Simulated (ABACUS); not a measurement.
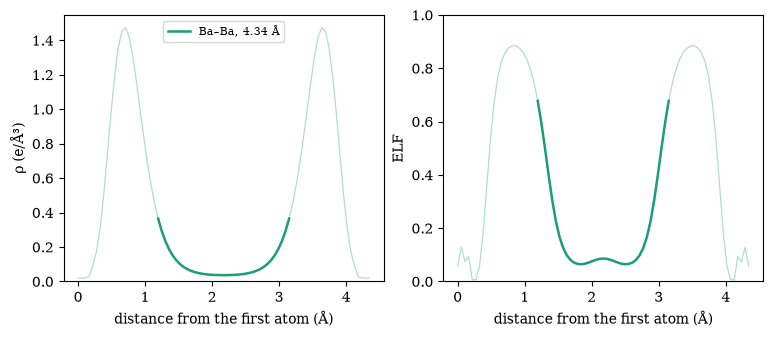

Figure. Ba. Valence charge density (pseudo) and electron localisation function along straight lines between neighbouring atoms. Thin, pale parts lie inside the atomic spheres.

Space group Im-3m.

Level of theory: ABACUS, ABACUS Kohn-Sham DFT of a periodic cell, PBE, PseudoDojo NC SR 0.4.1 PBE standard.

Core electrons are replaced by pseudopotentials, and the valence fields are smoothed inside the atomic spheres.

The calculation's input:

```
INPUT_PARAMETERS
suffix              Ba
calculation         scf
basis_type          pw
pseudo_dir          ./
symmetry            1
dft_functional      pbe
ecutwfc             57
pseudo_rcut         10
nspin               1
nbands              9
ks_solver           dav
smearing_method     fd
smearing_sigma      0.00367493
scf_thr             1e-08
scf_nmax            100
mixing_type         broyden
mixing_beta         0.7
cal_force           1
cal_stress          1
out_chg             1
out_pot             2
out_elf             1
```

Command:

```sh
OMP_NUM_THREADS=1 mpirun -np 4 abacus > log
```

Below, planes, directions and counts refer to the conventional cell (a = 5.01 Å, b = 5.01 Å, c = 5.01 Å, α = 90.00°, β = 90.00°, γ = 90.00°).

Question: What can be read from the curves?

Answer: Ba–Ba (4.34 Å): the density is about 0.04 e/Å³ at the midpoint; the ELF is about 0.10 at the midpoint: no localised pair shows between them.

The PBE single point behind this needed 3.1 s on 4 MPI ranks of Intel Xeon 6975P-C (Granite Rapids). The host was shared with other jobs.
